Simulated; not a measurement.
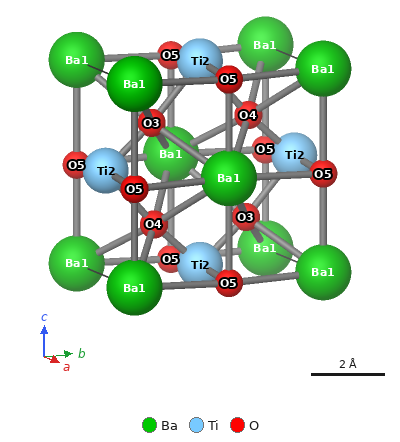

The input geometry (ball-and-stick view of the cell 2 times as large as that of the calculation, set on its symmetry axes, seen slightly off an axis; atoms are numbered from 1 in the order of the input).

# BaTiO3: geometry relaxation (part 1 of 2)

BaTiO3 (Amm2, 5 atoms in the cell), computed with DFT PBE, scalar-relativistic, plane waves, PAW, no spin polarisation.

The structure derives from a Materials Project entry. It belongs to a series of runs on one base structure; here: structure listed in a database for this formula (Amm2, No. 38). Figures and captions count atoms from 1; the log counts them from 0 in places.

Log
```
Engine: dft, aarch64-unknown-linux-gnu
Pseudopotentials: kind: paw
Pseudopotential: Ba, paw, valence charge 10, recommended cutoff 420 eV (normal), Ba.paw
Pseudopotential: Ti, paw, valence charge 12, recommended cutoff 420 eV (normal), Ti.paw
Pseudopotential: O, paw, valence charge 6, recommended cutoff 420 eV (normal), O.paw
Functional definition: PBE
  parameter kappa = 0.804
  parameter beta = 0.06672455060314922
  exchange = pbe_x(kappa = kappa, mu = beta*pi^2/3)
  correlation = pbe_c(beta = beta)
Crystal: 5 atoms, lattice volume = 65.573 Å³
Basis set: ecut = 420 eV, 1301 PW (Γ), exchange–correlation on 54×60×60 points (8 copies of the dense FFT grid, shifted against one another)
Bands: 25, of which v1, the nominal top of the filled ones, is band 20 counted from 1 (19 counted from 0)
Symmetry: 4 space group operations
Space group: Amm2 (ITA 38), of the structure as read, at distance tolerance 4.0e-5 Å
k-points: 105 of 512 (time reversal used)
Non-local potential: Ba, projectors of the file, l = 0: 3, l = 1: 2, l = 2: 2, l = 3: 2
Non-local potential: Ti, projectors of the file, l = 0: 3, l = 1: 2, l = 2: 3, l = 3: 1
Non-local potential: O, projectors of the file, l = 0: 2, l = 1: 2, l = 2: 1
PAW form: soft (Blöchl's): semilocal exchange-correlation on the pseudo side does not see the compensation charge
PAW one-centre angular grid: Ba, 194 points (default); XC on 64 Gauss nodes
PAW one-centre angular grid: Ti, 590 points (default); XC on 64 Gauss nodes
PAW one-centre angular grid: O, 110 points (default); XC on 64 Gauss nodes
Initial density: superposition of atomic densities (neutral atoms: chi_scale 0, normalization atom), corrected by the library's trained network
Initial wavefunctions: pseudopotential atomic-orbital guess
Functional: x = pbe(κ = 0.804, μ = 0.2195149727645171), c = pbe(β = 0.06672455060314922)
SCF iter   1: F=—  HF=-10159.618617 eV  |F-HF|=—  |Δ(HF+E_count)|=         —  Δρ=1.53e-3  dr2=9.55e-4  ethr=1.77e-3  ⟨swp⟩=6.3  Hψ=13250  notcnv=0
preconditioner: auto → Resta (q_TF=auto, 2.513 Å⁻¹)  ε∞=5.7  [insulator: Δε(μ)=2.181 eV  Ē_g=11.993 eV  σ=0.020 eV  W_gap=1.00  n_scr=18 (ndim 8)  ℏωp=25.9 eV  f_vac=0.000  D(μ)=0.00/eV (n_scr^D=0)  ε∞_Penn≈5.7]
SCF iter   2: F=—  HF=-10159.619002 eV  |F-HF|=—  |Δ(HF+E_count)|=   3.85e-4  Δρ=7.51e-4  dr2=2.35e-4  ethr=2.39e-6  ⟨swp⟩=2.0  Hψ=5680  notcnv=0  defer=30
SCF iter   3: F=—  HF=-10159.619189 eV  |F-HF|=—  |Δ(HF+E_count)|=   1.86e-4  Δρ=1.10e-4  dr2=1.21e-5  ethr=5.88e-7  ⟨swp⟩=2.8  Hψ=3951  notcnv=0  defer=30
SCF iter   4: F=—  HF=-10159.619139 eV  |F-HF|=—  |Δ(HF+E_count)|=   4.97e-5  Δρ=4.35e-5  dr2=1.33e-6  ethr=3.03e-8  ⟨swp⟩=2.1  Hψ=4480  notcnv=0  defer=30
SCF iter   5: F=—  HF=-10159.619139 eV  |F-HF|=—  |Δ(HF+E_count)|=   8.59e-8  Δρ=1.43e-5  dr2=1.19e-7  ethr=3.34e-9  ⟨swp⟩=2.7  Hψ=4646  notcnv=0  defer=30
SCF iter   6: F=-10159.619139 eV  HF=-10159.619139 eV  |F-HF|=2.58e-9  |Δ(HF+E_count)|=   1.44e-8  Δρ=3.72e-6  dr2=5.35e-9  ethr=2.50e-10  ⟨swp⟩=8.5  Hψ=12764  notcnv=0
SCF 1 converged in 6 iterations: F = -10159.619139 eV  dr2 = 5.35e-9
  greatest PAW one-centre occupation: 0.999 electrons in one spin orbital (limit 2), on the Ti atom at site 1 (counted from 0), in its partial waves of l = 0
relax step   1: F+E_penalty+E_count = -10159.61913894 eV  Δ(F+E_penalty+E_count) = +0.000e0 eV  max|allowed force component| = 1.312e-1 eV/Å  Δτ_max = 0.0000 Å  P = +1.388 GPa  Ω = 65.573 Å³  (6 SCF iters, dr2 threshold 1.00e-7 eV, accepted)
Crystal: 5 atoms, lattice volume = 66.300 Å³
Basis set: ecut = 420 eV, 1325 PW (Γ), exchange–correlation on 54×60×60 points (8 copies of the dense FFT grid, shifted against one another)
Initial density: handed on by an earlier stage of this run
Initial wavefunctions: those handed on with the density
iter 1 solved again at ethr=7.37e-6 eV; its pass at ethr=3.10e-3 eV (dr2=2.95e-3 eV) is discarded
SCF iter   1: F=—  HF=-10159.620967 eV  |F-HF|=—  |Δ(HF+E_count)|=         —  Δρ=1.89e-3  dr2=3.16e-3  ethr=7.37e-6  ⟨swp⟩=2.2  Hψ=13734  notcnv=0
preconditioner: auto → Resta (q_TF=auto, 2.508 Å⁻¹)  ε∞=5.7  [insulator: Δε(μ)=2.184 eV  Ē_g=11.942 eV  σ=0.020 eV  W_gap=1.00  n_scr=18 (ndim 8)  ℏωp=25.8 eV  f_vac=0.000  D(μ)=0.00/eV (n_scr^D=0)  ε∞_Penn≈5.7]
SCF iter   2: F=—  HF=-10159.620344 eV  |F-HF|=—  |Δ(HF+E_count)|=   6.23e-4  Δρ=9.12e-4  dr2=9.31e-4  ethr=7.37e-6  ⟨swp⟩=2.0  Hψ=3888  notcnv=0
SCF iter   3: F=—  HF=-10159.620094 eV  |F-HF|=—  |Δ(HF+E_count)|=   2.51e-4  Δρ=2.63e-4  dr2=5.20e-5  ethr=2.33e-6  ⟨swp⟩=2.0  Hψ=3779  notcnv=0
SCF iter   4: F=—  HF=-10159.620018 eV  |F-HF|=—  |Δ(HF+E_count)|=   7.58e-5  Δρ=6.46e-5  dr2=2.18e-6  ethr=1.30e-7  ⟨swp⟩=2.0  Hψ=4686  notcnv=0
iter 5 did not close the SCF: its close was put off for the readings that it lacked (scf_convergence_deferred on its scf_iter line)
SCF iter   5: F=-10159.620019 eV  HF=-10159.620019 eV  |F-HF|=6.86e-8  |Δ(HF+E_count)|=   1.42e-6  Δρ=1.27e-5  dr2=5.72e-8  ethr=5.44e-9  ⟨swp⟩=2.0  Hψ=3924  notcnv=0
SCF iter   6: F=-10159.620019 eV  HF=-10159.620019 eV  |F-HF|=1.46e-9  |Δ(HF+E_count)|=   7.76e-8  Δρ=3.11e-6  dr2=4.70e-9  ethr=1.43e-10  ⟨swp⟩=3.1  Hψ=9688  notcnv=0
SCF 2 converged in 6 iterations: F = -10159.620019 eV  dr2 = 4.70e-9
relax step   2: F+E_penalty+E_count = -10159.62001920 eV  Δ(F+E_penalty+E_count) = -8.803e-4 eV  max|allowed force component| = 2.959e-1 eV/Å  Δτ_max = 0.0228 Å  P = -0.186 GPa  Ω = 66.300 Å³  energy of the carried Pulay correction = -2.411e-3 eV  (6 SCF iters, dr2 threshold 5.00e-7 eV, accepted)
Crystal: 5 atoms, lattice volume = 66.405 Å³
iter 1 solved again at ethr=2.93e-6 eV; its pass at ethr=3.10e-3 eV (dr2=1.17e-3 eV) is discarded
SCF iter   1: F=—  HF=-10159.621687 eV  |F-HF|=—  |Δ(HF+E_count)|=         —  Δρ=1.35e-3  dr2=1.27e-3  ethr=2.93e-6  ⟨swp⟩=2.2  Hψ=12293  notcnv=0
preconditioner: auto → Resta (q_TF=auto, 2.507 Å⁻¹)  ε∞=5.7  [insulator: Δε(μ)=2.208 eV  Ē_g=11.943 eV  σ=0.020 eV  W_gap=1.00  n_scr=18 (ndim 8)  ℏωp=25.8 eV  f_vac=0.000  D(μ)=0.00/eV (n_scr^D=0)  ε∞_Penn≈5.7]
SCF iter   2: F=—  HF=-10159.621418 eV  |F-HF|=—  |Δ(HF+E_count)|=   2.69e-4  Δρ=6.89e-4  dr2=3.55e-4  ethr=2.93e-6  ⟨swp⟩=2.0  Hψ=3835  notcnv=0
SCF iter   3: F=—  HF=-10159.621279 eV  |F-HF|=—  |Δ(HF+E_count)|=   1.39e-4  Δρ=7.86e-5  dr2=4.71e-6  ethr=8.89e-7  ⟨swp⟩=2.0  Hψ=3884  notcnv=0
iter 4 did not close the SCF: its close was put off for the readings that it lacked (scf_convergence_deferred on its scf_iter line)
SCF iter   4: F=-10159.621279 eV  HF=-10159.621279 eV  |F-HF|=5.02e-8  |Δ(HF+E_count)|=   4.53e-8  Δρ=2.88e-5  dr2=4.65e-7  ethr=1.18e-8  ⟨swp⟩=2.0  Hψ=4649  notcnv=0
iter 5 did not close the SCF: its close was put off for the readings that it lacked (scf_convergence_deferred on its scf_iter line)
SCF iter   5: F=-10159.621279 eV  HF=-10159.621279 eV  |F-HF|=6.77e-9  |Δ(HF+E_count)|=   7.82e-8  Δρ=6.89e-6  dr2=2.60e-8  ethr=1.16e-9  ⟨swp⟩=2.2  Hψ=4105  notcnv=0
SCF iter   6: F=-10159.621279 eV  HF=-10159.621279 eV  |F-HF|=1.19e-9  |Δ(HF+E_count)|=   1.50e-8  Δρ=2.61e-6  dr2=2.95e-9  ethr=6.51e-11  ⟨swp⟩=2.6  Hψ=8415  notcnv=0
SCF 3 converged in 6 iterations: F = -10159.621279 eV  dr2 = 2.95e-9
relax step   3: F+E_penalty+E_count = -10159.62127929 eV  Δ(F+E_penalty+E_count) = -1.260e-3 eV  max|allowed force component| = 1.780e-1 eV/Å  Δτ_max = 0.0117 Å  P = -0.431 GPa  Ω = 66.405 Å³  energy of the carried Pulay correction = -2.757e-3 eV  (6 SCF iters, dr2 threshold 5.00e-7 eV, accepted)
Crystal: 5 atoms, lattice volume = 66.421 Å³
Basis set: ecut = 420 eV, 1333 PW (Γ), exchange–correlation on 54×60×60 points (8 copies of the dense FFT grid, shifted against one another)
iter 1 solved again at ethr=6.02e-7 eV; its pass at ethr=3.10e-3 eV (dr2=2.41e-4 eV) is discarded
SCF iter   1: F=—  HF=-10159.622821 eV  |F-HF|=—  |Δ(HF+E_count)|=         —  Δρ=5.71e-4  dr2=2.44e-4  ethr=6.02e-7  ⟨swp⟩=2.3  Hψ=12511  notcnv=0
preconditioner: auto → Resta (q_TF=auto, 2.507 Å⁻¹)  ε∞=5.6  [insulator: Δε(μ)=2.231 eV  Ē_g=11.960 eV  σ=0.020 eV  W_gap=1.00  n_scr=18 (ndim 8)  ℏωp=25.8 eV  f_vac=0.000  D(μ)=0.00/eV (n_scr^D=0)  ε∞_Penn≈5.6]
SCF iter   2: F=—  HF=-10159.622751 eV  |F-HF|=—  |Δ(HF+E_count)|=   7.00e-5  Δρ=3.16e-4  dr2=8.30e-5  ethr=6.02e-7  ⟨swp⟩=1.0  Hψ=2625  notcnv=0
SCF iter   3: F=—  HF=-10159.622736 eV  |F-HF|=—  |Δ(HF+E_count)|=   1.57e-5  Δρ=4.87e-5  dr2=1.65e-6  ethr=2.07e-7  ⟨swp⟩=1.9  Hψ=3994  notcnv=0
iter 4 did not close the SCF: its close was put off for the readings that it lacked (scf_convergence_deferred on its scf_iter line)
SCF iter   4: F=-10159.622735 eV  HF=-10159.622735 eV  |F-HF|=2.18e-8  |Δ(HF+E_count)|=   3.42e-7  Δρ=1.29e-5  dr2=8.42e-8  ethr=4.12e-9  ⟨swp⟩=2.0  Hψ=4441  notcnv=0
iter 5 did not close the SCF: its close was put off for the readings that it lacked (scf_convergence_deferred on its scf_iter line)
SCF iter   5: F=-10159.622735 eV  HF=-10159.622735 eV  |F-HF|=6.73e-11  |Δ(HF+E_count)|=   3.85e-8  Δρ=3.32e-6  dr2=7.11e-9  ethr=2.10e-10  ⟨swp⟩=2.5  Hψ=4680  notcnv=0
SCF iter   6: F=-10159.622735 eV  HF=-10159.622735 eV  |F-HF|=1.56e-10  |Δ(HF+E_count)|=   1.91e-9  Δρ=1.01e-6  dr2=5.16e-10  ethr=1.78e-11  ⟨swp⟩=2.2  Hψ=7700  notcnv=0
SCF 4 converged in 6 iterations: F = -10159.622735 eV  dr2 = 5.16e-10
relax step   4: F+E_penalty+E_count = -10159.62273543 eV  Δ(F+E_penalty+E_count) = -1.456e-3 eV  max|allowed force component| = 1.575e-1 eV/Å  Δτ_max = 0.0035 Å  P = -0.263 GPa  Ω = 66.421 Å³  energy of the carried Pulay correction = -2.810e-3 eV  (6 SCF iters, dr2 threshold 5.00e-7 eV, accepted)
Crystal: 5 atoms, lattice volume = 66.771 Å³
iter 1 solved again at ethr=2.41e-5 eV; its pass at ethr=3.10e-3 eV (dr2=9.65e-3 eV) is discarded
SCF iter   1: F=—  HF=-10159.626998 eV  |F-HF|=—  |Δ(HF+E_count)|=         —  Δρ=3.58e-3  dr2=9.63e-3  ethr=2.41e-5  ⟨swp⟩=1.4  Hψ=13663  notcnv=0
preconditioner: auto → Resta (q_TF=auto, 2.505 Å⁻¹)  ε∞=5.6  [insulator: Δε(μ)=2.321 eV  Ē_g=11.995 eV  σ=0.020 eV  W_gap=1.00  n_scr=18 (ndim 8)  ℏωp=25.7 eV  f_vac=0.000  D(μ)=0.00/eV (n_scr^D=0)  ε∞_Penn≈5.6]
SCF iter   2: F=—  HF=-10159.625668 eV  |F-HF|=—  |Δ(HF+E_count)|=   1.33e-3  Δρ=1.95e-3  dr2=3.12e-3  ethr=2.41e-5  ⟨swp⟩=2.0  Hψ=3152  notcnv=0
SCF iter   3: F=—  HF=-10159.625075 eV  |F-HF|=—  |Δ(HF+E_count)|=   5.93e-4  Δρ=2.19e-4  dr2=4.01e-5  ethr=7.80e-6  ⟨swp⟩=2.8  Hψ=4926  notcnv=0
SCF iter   4: F=—  HF=-10159.625038 eV  |F-HF|=—  |Δ(HF+E_count)|=   3.76e-5  Δρ=8.27e-5  dr2=3.73e-6  ethr=1.00e-7  ⟨swp⟩=2.0  Hψ=4497  notcnv=0
iter 5 did not close the SCF: its close was put off for the readings that it lacked (scf_convergence_deferred on its scf_iter line)
SCF iter   5: F=-10159.625038 eV  HF=-10159.625038 eV  |F-HF|=1.14e-8  |Δ(HF+E_count)|=   7.25e-7  Δρ=1.79e-5  dr2=1.89e-7  ethr=9.33e-9  ⟨swp⟩=2.3  Hψ=4355  notcnv=0
SCF iter   6: F=-10159.625038 eV  HF=-10159.625038 eV  |F-HF|=1.80e-9  |Δ(HF+E_count)|=   6.17e-8  Δρ=4.95e-6  dr2=1.31e-8  ethr=4.71e-10  ⟨swp⟩=3.4  Hψ=9888  notcnv=0
SCF 5 converged in 6 iterations: F = -10159.625038 eV  dr2 = 1.31e-8
relax step   5: F+E_penalty+E_count = -10159.62503833 eV  Δ(F+E_penalty+E_count) = -2.303e-3 eV  max|allowed force component| = 4.068e-2 eV/Å  Δτ_max = 0.0189 Å  P = +0.173 GPa  Ω = 66.771 Å³  energy of the carried Pulay correction = -3.960e-3 eV  (6 SCF iters, dr2 threshold 5.00e-7 eV, accepted)
Crystal: 5 atoms, lattice volume = 66.827 Å³
iter 1 solved again at ethr=1.65e-7 eV; its pass at ethr=3.10e-3 eV (dr2=6.61e-5 eV) is discarded
SCF iter   1: F=—  HF=-10159.625159 eV  |F-HF|=—  |Δ(HF+E_count)|=         —  Δρ=3.00e-4  dr2=7.15e-5  ethr=1.65e-7  ⟨swp⟩=2.0  Hψ=12325  notcnv=0
preconditioner: auto → Resta (q_TF=auto, 2.505 Å⁻¹)  ε∞=5.5  [insulator: Δε(μ)=2.377 eV  Ē_g=12.048 eV  σ=0.020 eV  W_gap=1.00  n_scr=18 (ndim 8)  ℏωp=25.7 eV  f_vac=0.000  D(μ)=0.00/eV (n_scr^D=0)  ε∞_Penn≈5.5]
SCF iter   2: F=—  HF=-10159.625119 eV  |F-HF|=—  |Δ(HF+E_count)|=   4.02e-5  Δρ=1.71e-4  dr2=2.67e-5  ethr=1.65e-7  ⟨swp⟩=2.0  Hψ=4425  notcnv=0
SCF iter   3: F=—  HF=-10159.625112 eV  |F-HF|=—  |Δ(HF+E_count)|=   6.92e-6  Δρ=3.31e-5  dr2=5.89e-7  ethr=6.68e-8  ⟨swp⟩=2.0  Hψ=3848  notcnv=0
iter 4 did not close the SCF: its close was put off for the readings that it lacked (scf_convergence_deferred on its scf_iter line)
SCF iter   4: F=-10159.625112 eV  HF=-10159.625112 eV  |F-HF|=4.73e-8  |Δ(HF+E_count)|=   1.64e-8  Δρ=1.21e-5  dr2=5.85e-8  ethr=1.47e-9  ⟨swp⟩=2.0  Hψ=4638  notcnv=0
iter 5 did not close the SCF: its close was put off for the readings that it lacked (scf_convergence_deferred on its scf_iter line)
SCF iter   5: F=-10159.625112 eV  HF=-10159.625112 eV  |F-HF|=1.62e-9  |Δ(HF+E_count)|=   5.75e-8  Δρ=2.11e-6  dr2=1.88e-9  ethr=1.46e-10  ⟨swp⟩=2.0  Hψ=4144  notcnv=0
SCF iter   6: F=-10159.625112 eV  HF=-10159.625112 eV  |F-HF|=1.27e-10  |Δ(HF+E_count)|=   2.02e-9  Δρ=6.27e-7  dr2=1.75e-10  ethr=4.69e-12  ⟨swp⟩=2.2  Hψ=8221  notcnv=0
SCF 6 converged in 6 iterations: F = -10159.625112 eV  dr2 = 1.75e-10
relax step   6: F+E_penalty+E_count = -10159.62511233 eV  Δ(F+E_penalty+E_count) = -7.400e-5 eV  max|allowed force component| = 1.417e-2 eV/Å  Δτ_max = 0.0052 Å  P = +0.048 GPa  Ω = 66.827 Å³  energy of the carried Pulay correction = -4.142e-3 eV  (6 SCF iters, dr2 threshold 1.49e-7 eV, accepted)
Crystal: 5 atoms, lattice volume = 66.848 Å³
iter 1 solved again at ethr=2.39e-7 eV; its pass at ethr=3.10e-3 eV (dr2=9.57e-5 eV) is discarded
SCF iter   1: F=—  HF=-10159.625073 eV  |F-HF|=—  |Δ(HF+E_count)|=         —  Δρ=3.64e-4  dr2=9.84e-5  ethr=2.39e-7  ⟨swp⟩=2.8  Hψ=13138  notcnv=0
preconditioner: auto → Resta (q_TF=auto, 2.504 Å⁻¹)  ε∞=5.6  [insulator: Δε(μ)=2.368 eV  Ē_g=12.040 eV  σ=0.020 eV  W_gap=1.00  n_scr=18 (ndim 8)  ℏωp=25.7 eV  f_vac=0.000  D(μ)=0.00/eV (n_scr^D=0)  ε∞_Penn≈5.6]
SCF iter   2: F=—  HF=-10159.625030 eV  |F-HF|=—  |Δ(HF+E_count)|=   4.24e-5  Δρ=1.91e-4  dr2=3.01e-5  ethr=2.39e-7  ⟨swp⟩=1.5  Hψ=3506  notcnv=0
SCF iter   3: F=—  HF=-10159.625021 eV  |F-HF|=—  |Δ(HF+E_count)|=   9.79e-6  Δρ=3.14e-5  dr2=8.34e-7  ethr=7.54e-8  ⟨swp⟩=2.2  Hψ=4466  notcnv=0
SCF iter   4: F=—  HF=-10159.625020 eV  |F-HF|=—  |Δ(HF+E_count)|=   1.66e-7  Δρ=1.09e-5  dr2=8.35e-8  ethr=2.08e-9  ⟨swp⟩=2.0  Hψ=4126  notcnv=0
iter 5 did not close the SCF: its close was put off for the readings that it lacked (scf_convergence_deferred on its scf_iter line)
SCF iter   5: F=-10159.625020 eV  HF=-10159.625020 eV  |F-HF|=3.57e-10  |Δ(HF+E_count)|=   8.83e-9  Δρ=2.36e-6  dr2=4.72e-9  ethr=2.09e-10  ⟨swp⟩=2.4  Hψ=4615  notcnv=0
SCF iter   6: F=-10159.625020 eV  HF=-10159.625020 eV  |F-HF|=2.73e-11  |Δ(HF+E_count)|=  6.49e-10  Δρ=6.44e-7  dr2=3.98e-10  ethr=1.18e-11  ⟨swp⟩=3.0  Hψ=9118  notcnv=0
SCF 7 converged in 6 iterations: F = -10159.625020 eV  dr2 = 3.98e-10
relax step   7: F+E_penalty+E_count = -10159.62502045 eV  Δ(F+E_penalty+E_count) = +9.188e-5 eV  max|allowed force component| = 3.143e-2 eV/Å  Δτ_max = 0.0018 Å  P = -0.123 GPa  Ω = 66.848 Å³  energy of the carried Pulay correction = -4.212e-3 eV  (6 SCF iters, dr2 threshold 3.99e-8 eV, rejected (line search))
Crystal: 5 atoms, lattice volume = 66.829 Å³
iter 1 solved again at ethr=1.13e-7 eV; its pass at ethr=3.10e-3 eV (dr2=4.54e-5 eV) is discarded
SCF iter   1: F=—  HF=-10159.625169 eV  |F-HF|=—  |Δ(HF+E_count)|=         —  Δρ=2.66e-4  dr2=4.64e-5  ethr=1.13e-7  ⟨swp⟩=2.2  Hψ=12223  notcnv=0
preconditioner: auto → Resta (q_TF=auto, 2.505 Å⁻¹)  ε∞=5.6  [insulator: Δε(μ)=2.372 eV  Ē_g=12.040 eV  σ=0.020 eV  W_gap=1.00  n_scr=18 (ndim 8)  ℏωp=25.7 eV  f_vac=0.000  D(μ)=0.00/eV (n_scr^D=0)  ε∞_Penn≈5.6]
SCF iter   2: F=—  HF=-10159.625136 eV  |F-HF|=—  |Δ(HF+E_count)|=   3.33e-5  Δρ=1.41e-4  dr2=1.52e-5  ethr=1.13e-7  ⟨swp⟩=2.6  Hψ=4804  notcnv=0
SCF iter   3: F=—  HF=-10159.625133 eV  |F-HF|=—  |Δ(HF+E_count)|=   3.40e-6  Δρ=2.36e-5  dr2=4.25e-7  ethr=3.81e-8  ⟨swp⟩=2.1  Hψ=4148  notcnv=0
SCF iter   4: F=—  HF=-10159.625135 eV  |F-HF|=—  |Δ(HF+E_count)|=   2.70e-6  Δρ=7.69e-6  dr2=3.53e-8  ethr=1.06e-9  ⟨swp⟩=2.0  Hψ=4681  notcnv=0
SCF iter   5: F=—  HF=-10159.625135 eV  |F-HF|=—  |Δ(HF+E_count)|=   7.00e-9  Δρ=1.75e-6  dr2=2.52e-9  ethr=8.83e-11  ⟨swp⟩=2.8  Hψ=4685  notcnv=0
SCF iter   6: F=—  HF=-10159.625135 eV  |F-HF|=—  |Δ(HF+E_count)|=  1.96e-10  Δρ=5.65e-7  dr2=2.60e-10  ethr=6.29e-12  ⟨swp⟩=2.2  Hψ=4544  notcnv=0
SCF iter   7: F=-10159.625135 eV  HF=-10159.625135 eV  |F-HF|=1.82e-12  |Δ(HF+E_count)|=  4.55e-11  Δρ=2.05e-7  dr2=2.68e-11  ethr=1.00e-12  ⟨swp⟩=5.3  Hψ=10433  notcnv=0
SCF 8 converged in 7 iterations: F = -10159.625135 eV  dr2 = 2.68e-11
relax step   8: F+E_penalty+E_count = -10159.62513523 eV  Δ(F+E_penalty+E_count) = -2.290e-5 eV  max|allowed force component| = 3.092e-3 eV/Å  Δτ_max = 0.0006 Å  P = +0.011 GPa  Ω = 66.829 Å³  energy of the carried Pulay correction = -4.149e-3 eV  (7 SCF iters, accepted)
Initial wavefunctions: pseudopotential atomic-orbital guess (no wavefunctions were taken with the density)
iter 1 solved again at ethr=2.96e-8 eV; its pass at ethr=3.10e-3 eV (dr2=1.18e-5 eV) is discarded
SCF iter   1: F=—  HF=-10159.629873 eV  |F-HF|=—  |Δ(HF+E_count)|=         —  Δρ=2.36e-4  dr2=3.94e-6  ethr=2.96e-8  ⟨swp⟩=3.2  Hψ=21368  notcnv=0
preconditioner: auto → Resta (q_TF=auto, 2.505 Å⁻¹)  ε∞=5.6  [insulator: Δε(μ)=2.375 eV  Ē_g=12.044 eV  σ=0.020 eV  W_gap=1.00  n_scr=18 (ndim 8)  ℏωp=25.7 eV  f_vac=0.000  D(μ)=0.00/eV (n_scr^D=0)  ε∞_Penn≈5.6]
SCF iter   2: F=—  HF=-10159.629957 eV  |F-HF|=—  |Δ(HF+E_count)|=   8.40e-5  Δρ=1.14e-4  dr2=7.25e-7  ethr=9.85e-9  ⟨swp⟩=2.0  Hψ=4725  notcnv=0
SCF iter   3: F=—  HF=-10159.629993 eV  |F-HF|=—  |Δ(HF+E_count)|=   3.58e-5  Δρ=2.65e-5  dr2=4.59e-8  ethr=1.81e-9  ⟨swp⟩=2.2  Hψ=3799  notcnv=0
SCF iter   4: F=—  HF=-10159.629995 eV  |F-HF|=—  |Δ(HF+E_count)|=   1.69e-6  Δρ=1.44e-6  dr2=7.50e-10  ethr=1.15e-10  ⟨swp⟩=2.0  Hψ=4580  notcnv=0
SCF iter   5: F=—  HF=-10159.629995 eV  |F-HF|=—  |Δ(HF+E_count)|=   2.45e-9  Δρ=4.86e-7  dr2=1.70e-10  ethr=1.87e-12  ⟨swp⟩=2.5  Hψ=4676  notcnv=0
SCF iter   6: F=-10159.629995 eV  HF=-10159.629995 eV  |F-HF|=0.00e0  |Δ(HF+E_count)|=  2.00e-10  Δρ=1.04e-7  dr2=8.29e-12  ethr=1.00e-12  ⟨swp⟩=4.8  Hψ=9443  notcnv=0
SCF 9 converged in 6 iterations: F = -10159.629995 eV  dr2 = 8.29e-12
```

Timing: a run of the PBE cell relaxation behind this (5 atoms in its input) took 3.7 min of wall time on one thread of Arm Neoverse V1, with a peak memory of 0.46 GiB. Launch command: `dft run input.yaml --threads 1 --pin off --max-ram 2560MiB --backend cpu --events-out ev --progress --plain --runs-dir out`. The host was shared, so the time is rough. The program was a development build.
